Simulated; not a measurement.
# Counting the atoms in a cell of InP

InP, cubic, space group F4̄3m (No. 216), a = 5.960 Å. Cell and atoms were relaxed with PBE.

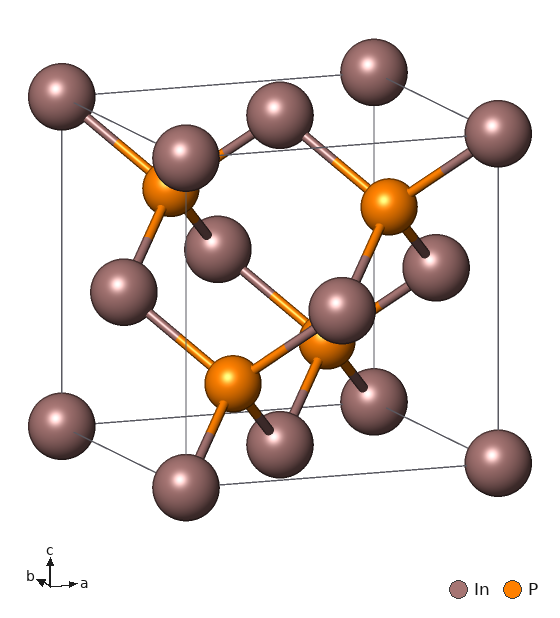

An atom on a face belongs half to this cell, one on an edge a quarter and one at a corner an eighth, since the neighbouring cells share it. That gives:

```
element        place  drawn  share of each  atoms
     In  at a corner      8            1/8      1
     In    on a face      6            1/2      3
      P       inside      4              1      4
```

So the cell holds 4 In and 4 P, which is four formula units of InP.

Its volume is 211.72 Å³ and the atoms in it weigh 583.17 u, so the density is 583.17 × 1.6605 / 211.72 = 4.57 g/cm³.

Cost of the run (cell relaxation, PBE, InP, 2 atoms, k-mesh 8×8×8, cutoff 420 eV): 2 s of wall time on 4 threads of Arm Neoverse V1, shared host.
